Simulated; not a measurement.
**Geometry relaxation of Cu$_{5}$Ag$_{3}$O$_{4}$ (part 1 of 3)**

- system: Cu$_{5}$Ag$_{3}$O$_{4}$ (C2/m, 12 atoms in the cell)
- method: DFT PBE+U, scalar-relativistic, plane waves, PAW, Ueff = 4 eV on Cu d, no spin polarisation

The structure derives from an entry of the Crystallography Open Database. It belongs to a series of runs on one base structure; here: 3 of 8 Cu sites taken by Ag, cell and atoms relaxed. Figures and captions count atoms from 1; the log counts them from 0 in places.

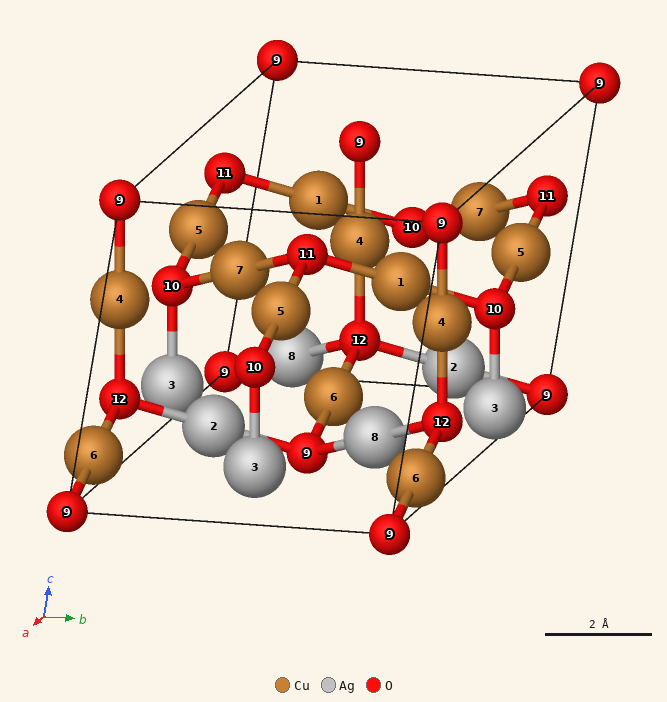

*The starting structure (ball-and-stick view of the cell 2 times as large as that of the calculation, set on its symmetry axes, seen slightly off an axis; atoms are numbered from 1 in the order of the input). An atom can appear more than once, as a periodic image.*

Near neighbours in the periodic cell (some may lie outside the picture): Cu has 2 O at 1.95 Å; Ag has 2 O at 1.95 Å; O has 2 Ag at 1.95 Å and 2 Cu at 1.95 Å; O has 1 Ag at 1.95 Å and 3 Cu at 1.95 Å.

Input
```yaml
crystal:
  lattice:
    - [-4.5114847247, 4.5114847247, 0.0]
    - [0.0, 4.5114847247, -4.5114847247]
    - [-4.5114847247, 0.0, -4.5114847247]
  atoms:
    - { symbol: Cu, position: [0.625, 0.625, 0.125] }
    - { symbol: Ag, position: [0.125, 0.125, 0.625] }
    - { symbol: Ag, position: [0.125, 0.625, 0.625] }
    - { symbol: Cu, position: [0.625, 0.125, 0.125] }
    - { symbol: Cu, position: [0.625, 0.125, 0.625] }
    - { symbol: Cu, position: [0.125, 0.625, 0.125] }
    - { symbol: Cu, position: [0.625, 0.625, 0.625] }
    - { symbol: Ag, position: [0.125, 0.125, 0.125] }
    - { symbol: O, position: [0.0, 0.0, 0.0] }
    - { symbol: O, position: [0.5, 0.5, 0.5] }
    - { symbol: O, position: [0.75, 0.75, 0.75] }
    - { symbol: O, position: [0.25, 0.25, 0.25] }
basis:
  ecutwfc: 420
kpoints:
  mp_grid: { grid: [8, 8, 8] }
hamiltonian:
  xc: pbe
  hubbard: { sites: [{ species: Cu, l: d, u_eff: 4.0 }] }
scf:
  occupations: { method: gaussian, width: 0.1 }
output:
  forces: true
  stress: true
  eigenvalues: true
  write_density: true
  write_potential: true
  elf: true
  volumetric_format: npy
relax:
  adjacent_minimum: "off"
  f_tol: 0.015
  max_steps: 60
  cell: { stress_tol: 0.15 }
```

Machine: 2 threads of Oxide Virtual Turin-like (Zen 5), 32 GiB of memory available, shared host.

Launched with:
```bash
dft run input.yaml --threads 2 --pin off --max-ram 5120MiB --backend cpu --events-out ev --progress --plain --runs-dir out
```

Log
```
Cu: projections on atomic orbitals take those of the free atom [Ne] 3s2 3p6 3d10 4s1, of charge +0.00 (hamiltonian.pseudopotentials.projection_atoms); the dataset's partial waves leave at most 2.0e-6 of an orbital's norm unspanned inside its sphere
Ag: projections on atomic orbitals take those of the free atom [Ar 3d10] 4s2 4p6 4d10 5s1, of charge +0.00 (hamiltonian.pseudopotentials.projection_atoms); the dataset's partial waves leave at most 1.2e-5 of an orbital's norm unspanned inside its sphere
O: projections on atomic orbitals take those of the free atom [He] 2s2 2p4, of charge +0.00 (hamiltonian.pseudopotentials.projection_atoms); the dataset's partial waves leave at most 1.9e-8 of an orbital's norm unspanned inside its sphere
Engine: dft, x86_64-unknown-linux-gnu
Pseudopotentials: kind: paw
Pseudopotential: Cu, paw, valence charge 19, recommended cutoff 420 eV (normal), Cu.paw
Pseudopotential: Ag, paw, valence charge 19, recommended cutoff 420 eV (normal), Ag.paw
Pseudopotential: O, paw, valence charge 6, recommended cutoff 420 eV (normal), O.paw
Functional definition: PBE
  parameter kappa = 0.804
  parameter beta = 0.06672455060314922
  exchange = pbe_x(kappa = kappa, mu = beta*pi^2/3)
  correlation = pbe_c(beta = beta)
Crystal: 12 atoms, lattice volume = 183.649 Å³
Basis set: ecut = 420 eV, 3647 PW (Γ), exchange–correlation on 90×90×90 points (8 copies of the dense FFT grid, shifted against one another)
Bands: 106, of which v1, the nominal top of the filled ones, is band 88 counted from 1 (87 counted from 0)
Symmetry: 4 space group operations
Space group: C2/m (ITA 12), of the structure as read, at distance tolerance 5.7e-5 Å
k-points: 150 of 512
Non-local potential: Cu, projectors of the file, l = 0: 3, l = 1: 2, l = 2: 3, l = 3: 1
Non-local potential: Ag, projectors of the file, l = 0: 3, l = 1: 2, l = 2: 2, l = 3: 1
Non-local potential: O, projectors of the file, l = 0: 2, l = 1: 2, l = 2: 1
PAW form: soft (Blöchl's): semilocal exchange-correlation on the pseudo side does not see the compensation charge
PAW one-centre angular grid: Cu, 590 points (default); XC on 64 Gauss nodes
PAW one-centre angular grid: Ag, 590 points (default); XC on 64 Gauss nodes
PAW one-centre angular grid: O, 110 points (default); XC on 64 Gauss nodes
Initial density: superposition of atomic densities (chi_scale 0.1, normalization cell, long waves of neutral atoms under a Hubbard term (reshape's long-wave potential 0.01 eV rms, cloud 2.11 Å wide))
Initial wavefunctions: pseudopotential atomic-orbital guess
Functional: x = pbe(κ = 0.804, μ = 0.2195149727645171), c = pbe(β = 0.06672455060314922)
SCF iter   1: F=—  HF=-58157.681113 eV  |F-HF|=—  |Δ(HF+E_count)|=         —  Δρ=6.26e-2  dr2=5.46e0  ethr=3.10e-3  ⟨swp⟩=5.6  Hψ=51415  notcnv=0  defer=125
preconditioner: auto → Resta (q_TF=auto, 2.709 Å⁻¹)  ε∞=8.8  [insulator: Δε(μ)=0.157 eV  Ē_g=10.410 eV  σ=0.100 eV  W_gap=0.69  n_scr=58 (ndim 8)  ℏωp=29.0 eV  f_vac=0.017  D(μ)=0.07/eV (n_scr^D=0)  ε∞_Penn≈8.8]
SCF iter   2: F=—  HF=-58156.985161 eV  |F-HF|=—  |Δ(HF+E_count)|=   6.96e-1  Δρ=3.18e-2  dr2=8.19e-1  ethr=3.10e-3  ⟨swp⟩=2.3  Hψ=27903  notcnv=0  defer=1616
SCF iter   3: F=—  HF=-58157.022440 eV  |F-HF|=—  |Δ(HF+E_count)|=   3.73e-2  Δρ=1.26e-2  dr2=1.65e-1  ethr=4.65e-4  ⟨swp⟩=2.0  Hψ=26009  notcnv=0  defer=1606
SCF iter   4: F=—  HF=-58157.068578 eV  |F-HF|=—  |Δ(HF+E_count)|=   4.61e-2  Δρ=1.48e-2  dr2=2.18e-1  ethr=9.35e-5  ⟨swp⟩=2.0  Hψ=28437  notcnv=0  defer=1606
SCF iter   5: F=—  HF=-58157.046641 eV  |F-HF|=—  |Δ(HF+E_count)|=   2.19e-2  Δρ=3.94e-3  dr2=2.21e-2  ethr=9.35e-5  ⟨swp⟩=2.0  Hψ=24548  notcnv=0  defer=1606
SCF iter   6: F=—  HF=-58157.045337 eV  |F-HF|=—  |Δ(HF+E_count)|=   1.30e-3  Δρ=3.21e-3  dr2=1.22e-2  ethr=1.26e-5  ⟨swp⟩=2.0  Hψ=27514  notcnv=0  defer=1606
SCF iter   7: F=—  HF=-58157.043475 eV  |F-HF|=—  |Δ(HF+E_count)|=   1.86e-3  Δρ=7.68e-4  dr2=8.76e-4  ethr=6.92e-6  ⟨swp⟩=2.0  Hψ=27377  notcnv=0  defer=1606
SCF iter   8: F=—  HF=-58157.044072 eV  |F-HF|=—  |Δ(HF+E_count)|=   5.96e-4  Δρ=6.93e-4  dr2=7.00e-4  ethr=4.98e-7  ⟨swp⟩=2.0  Hψ=27219  notcnv=0  defer=1606
SCF iter   9: F=—  HF=-58157.044052 eV  |F-HF|=—  |Δ(HF+E_count)|=   1.97e-5  Δρ=5.33e-4  dr2=3.43e-4  ethr=3.97e-7  ⟨swp⟩=2.0  Hψ=27044  notcnv=0  defer=1606
SCF iter  10: F=—  HF=-58157.043994 eV  |F-HF|=—  |Δ(HF+E_count)|=   5.77e-5  Δρ=1.23e-4  dr2=2.39e-5  ethr=1.95e-7  ⟨swp⟩=2.0  Hψ=20441  notcnv=0  defer=1606
SCF iter  11: F=—  HF=-58157.044191 eV  |F-HF|=—  |Δ(HF+E_count)|=   1.97e-4  Δρ=7.14e-5  dr2=5.69e-6  ethr=1.36e-8  ⟨swp⟩=2.0  Hψ=22089  notcnv=0  defer=1606
SCF iter  12: F=—  HF=-58157.044198 eV  |F-HF|=—  |Δ(HF+E_count)|=   6.44e-6  Δρ=4.46e-5  dr2=2.83e-6  ethr=3.23e-9  ⟨swp⟩=2.0  Hψ=27345  notcnv=0  defer=1606
SCF iter  13: F=—  HF=-58157.044198 eV  |F-HF|=—  |Δ(HF+E_count)|=   2.98e-7  Δρ=3.13e-5  dr2=1.11e-6  ethr=1.61e-9  ⟨swp⟩=2.0  Hψ=27344  notcnv=0  defer=1606
SCF iter  14: F=—  HF=-58157.044198 eV  |F-HF|=—  |Δ(HF+E_count)|=   1.34e-7  Δρ=1.12e-5  dr2=1.72e-7  ethr=6.32e-10  ⟨swp⟩=2.0  Hψ=27306  notcnv=0  defer=1606
SCF iter  15: F=-58157.044198 eV  HF=-58157.044198 eV  |F-HF|=7.00e-8  |Δ(HF+E_count)|=   2.39e-8  Δρ=8.61e-6  dr2=9.62e-8  ethr=5.68e-11  ⟨swp⟩=12.9  Hψ=105750  notcnv=0
SCF 1 converged in 15 iterations: F = -58157.044198 eV  dr2 = 9.62e-8
  greatest PAW one-centre occupation: 1.000 electrons in one spin orbital (limit 2), on the Ag atom at site 2 (counted from 0), in its partial waves of l = 0
relax step   1: F+E_penalty+E_count = -58157.04419793 eV  Δ(F+E_penalty+E_count) = +0.000e0 eV  max|allowed force component| = 2.806e0 eV/Å  Δτ_max = 0.0000 Å  P = +1.944 GPa  Ω = 183.649 Å³  (15 SCF iters, dr2 threshold 1.00e-7 eV, accepted)
Crystal: 12 atoms, lattice volume = 185.892 Å³
Basis set: ecut = 420 eV, 3663 PW (Γ), exchange–correlation on 90×90×90 points (8 copies of the dense FFT grid, shifted against one another)
Initial density: handed on by an earlier stage of this run
Initial wavefunctions: those handed on with the density
iter 1 solved again at ethr=4.84e-5 eV; its pass at ethr=3.10e-3 eV (dr2=8.51e-2 eV) is discarded
SCF iter   1: F=—  HF=-58157.654031 eV  |F-HF|=—  |Δ(HF+E_count)|=         —  Δρ=8.09e-3  dr2=8.50e-2  ethr=4.84e-5  ⟨swp⟩=2.5  Hψ=63041  notcnv=0
preconditioner: auto → Resta (q_TF=auto, 2.704 Å⁻¹)  ε∞=8.8  [insulator: Δε(μ)=0.286 eV  Ē_g=10.290 eV  σ=0.100 eV  W_gap=0.95  n_scr=58 (ndim 8)  ℏωp=28.8 eV  f_vac=0.038  D(μ)=0.01/eV (n_scr^D=0)  ε∞_Penn≈8.8]
SCF iter   2: F=—  HF=-58157.639991 eV  |F-HF|=—  |Δ(HF+E_count)|=   1.40e-2  Δρ=3.30e-3  dr2=9.59e-3  ethr=4.83e-5  ⟨swp⟩=2.0  Hψ=22359  notcnv=0
SCF iter   3: F=—  HF=-58157.638822 eV  |F-HF|=—  |Δ(HF+E_count)|=   1.17e-3  Δρ=2.97e-3  dr2=1.05e-2  ethr=5.45e-6  ⟨swp⟩=2.0  Hψ=29180  notcnv=0
SCF iter   4: F=—  HF=-58157.636994 eV  |F-HF|=—  |Δ(HF+E_count)|=   1.83e-3  Δρ=8.32e-4  dr2=8.15e-4  ethr=5.45e-6  ⟨swp⟩=2.0  Hψ=28902  notcnv=0
SCF iter   5: F=—  HF=-58157.637090 eV  |F-HF|=—  |Δ(HF+E_count)|=   9.56e-5  Δρ=4.40e-4  dr2=2.56e-4  ethr=4.63e-7  ⟨swp⟩=2.0  Hψ=24299  notcnv=0
SCF iter   6: F=—  HF=-58157.637068 eV  |F-HF|=—  |Δ(HF+E_count)|=   2.20e-5  Δρ=2.16e-4  dr2=9.74e-5  ethr=1.45e-7  ⟨swp⟩=2.0  Hψ=23058  notcnv=0
SCF iter   7: F=—  HF=-58157.637063 eV  |F-HF|=—  |Δ(HF+E_count)|=   4.94e-6  Δρ=1.23e-4  dr2=2.88e-5  ethr=5.53e-8  ⟨swp⟩=2.3  Hψ=21562  notcnv=0
SCF iter   8: F=—  HF=-58157.637059 eV  |F-HF|=—  |Δ(HF+E_count)|=   4.17e-6  Δρ=8.65e-5  dr2=1.02e-5  ethr=1.64e-8  ⟨swp⟩=2.0  Hψ=27387  notcnv=0
SCF iter   9: F=—  HF=-58157.637057 eV  |F-HF|=—  |Δ(HF+E_count)|=   1.83e-6  Δρ=3.70e-5  dr2=1.77e-6  ethr=5.78e-9  ⟨swp⟩=2.0  Hψ=28518  notcnv=0
SCF iter  10: F=-58157.637057 eV  HF=-58157.637058 eV  |F-HF|=6.13e-7  |Δ(HF+E_count)|=   7.32e-7  Δρ=2.59e-5  dr2=1.02e-6  ethr=6.82e-10  ⟨swp⟩=10.1  Hψ=106735  notcnv=0
SCF 2 converged in 10 iterations: F = -58157.637057 eV  dr2 = 1.02e-6
  greatest PAW one-centre occupation: 1.000 electrons in one spin orbital (limit 2), on the Ag atom at site 7 (counted from 0), in its partial waves of l = 0
relax step   2: F+E_penalty+E_count = -58157.63705713 eV  Δ(F+E_penalty+E_count) = -5.929e-1 eV  max|allowed force component| = 1.669e0 eV/Å  Δτ_max = 0.0661 Å  P = -0.449 GPa  Ω = 185.892 Å³  energy of the carried Pulay correction = -4.871e-3 eV  (10 SCF iters, dr2 threshold 1.20e-6 eV, accepted)
Crystal: 12 atoms, lattice volume = 177.717 Å³
Basis set: ecut = 420 eV, 3491 PW (Γ), exchange–correlation on 90×90×90 points (8 copies of the dense FFT grid, shifted against one another)
iter 1 solved again at ethr=1.90e-4 eV; its pass at ethr=3.10e-3 eV (dr2=3.34e-1 eV) is discarded
SCF iter   1: F=—  HF=-58158.017269 eV  |F-HF|=—  |Δ(HF+E_count)|=         —  Δρ=1.81e-2  dr2=3.37e-1  ethr=1.90e-4  ⟨swp⟩=2.4  Hψ=72450  notcnv=0
preconditioner: auto → Resta (q_TF=auto, 2.724 Å⁻¹)  ε∞=8.8  [insulator: Δε(μ)=0.325 eV  Ē_g=10.530 eV  σ=0.100 eV  W_gap=0.98  n_scr=58 (ndim 8)  ℏωp=29.5 eV  f_vac=0.029  D(μ)=0.00/eV (n_scr^D=0)  ε∞_Penn≈8.8]
SCF iter   2: F=—  HF=-58157.996121 eV  |F-HF|=—  |Δ(HF+E_count)|=   2.11e-2  Δρ=8.50e-3  dr2=5.60e-2  ethr=1.90e-4  ⟨swp⟩=2.0  Hψ=31802  notcnv=0
SCF iter   3: F=—  HF=-58157.971284 eV  |F-HF|=—  |Δ(HF+E_count)|=   2.48e-2  Δρ=5.82e-3  dr2=3.63e-2  ethr=3.18e-5  ⟨swp⟩=2.0  Hψ=32583  notcnv=0  defer=1386
SCF iter   4: F=—  HF=-58157.967050 eV  |F-HF|=—  |Δ(HF+E_count)|=   4.23e-3  Δρ=2.45e-3  dr2=7.10e-3  ethr=2.06e-5  ⟨swp⟩=2.0  Hψ=19794  notcnv=0  defer=1386
SCF iter   5: F=—  HF=-58157.966005 eV  |F-HF|=—  |Δ(HF+E_count)|=   1.05e-3  Δρ=7.04e-4  dr2=5.78e-4  ethr=4.03e-6  ⟨swp⟩=2.0  Hψ=21325  notcnv=0  defer=1386
SCF iter   6: F=—  HF=-58157.966399 eV  |F-HF|=—  |Δ(HF+E_count)|=   3.94e-4  Δρ=4.76e-4  dr2=2.61e-4  ethr=3.29e-7  ⟨swp⟩=2.0  Hψ=22092  notcnv=0  defer=1386
SCF iter   7: F=—  HF=-58157.966502 eV  |F-HF|=—  |Δ(HF+E_count)|=   1.04e-4  Δρ=4.55e-4  dr2=2.47e-4  ethr=1.48e-7  ⟨swp⟩=2.0  Hψ=27190  notcnv=0  defer=1386
SCF iter   8: F=—  HF=-58157.966447 eV  |F-HF|=—  |Δ(HF+E_count)|=   5.51e-5  Δρ=1.14e-4  dr2=2.09e-5  ethr=1.40e-7  ⟨swp⟩=2.0  Hψ=27184  notcnv=0  defer=1386
SCF iter   9: F=—  HF=-58157.966451 eV  |F-HF|=—  |Δ(HF+E_count)|=   3.54e-6  Δρ=5.86e-5  dr2=7.09e-6  ethr=1.19e-8  ⟨swp⟩=2.0  Hψ=22012  notcnv=0  defer=1386
SCF iter  10: F=—  HF=-58157.966452 eV  |F-HF|=—  |Δ(HF+E_count)|=   1.52e-6  Δρ=4.07e-5  dr2=2.94e-6  ethr=4.03e-9  ⟨swp⟩=2.0  Hψ=22463  notcnv=0  defer=1386
SCF iter  11: F=—  HF=-58157.966452 eV  |F-HF|=—  |Δ(HF+E_count)|=   1.60e-7  Δρ=3.99e-5  dr2=1.71e-6  ethr=1.67e-9  ⟨swp⟩=2.0  Hψ=27493  notcnv=0  defer=1386
SCF iter  12: F=-58157.966452 eV  HF=-58157.966452 eV  |F-HF|=1.41e-7  |Δ(HF+E_count)|=   3.55e-7  Δρ=1.35e-5  dr2=2.05e-7  ethr=6.82e-10  ⟨swp⟩=13.6  Hψ=144624  notcnv=0
SCF 3 converged in 12 iterations: F = -58157.966452 eV  dr2 = 2.05e-7
relax step   3: F+E_penalty+E_count = -58157.96645177 eV  Δ(F+E_penalty+E_count) = -3.294e-1 eV  max|allowed force component| = 2.980e-1 eV/Å  Δτ_max = 0.1284 Å  P = +3.293 GPa  Ω = 177.717 Å³  energy of the carried Pulay correction = +1.317e-2 eV  (12 SCF iters, dr2 threshold 1.20e-6 eV, accepted)
Crystal: 12 atoms, lattice volume = 184.155 Å³
Basis set: ecut = 420 eV, 3609 PW (Γ), exchange–correlation on 90×90×90 points (8 copies of the dense FFT grid, shifted against one another)
iter 1 solved again at ethr=2.55e-5 eV; its pass at ethr=3.10e-3 eV (dr2=4.48e-2 eV) is discarded
```
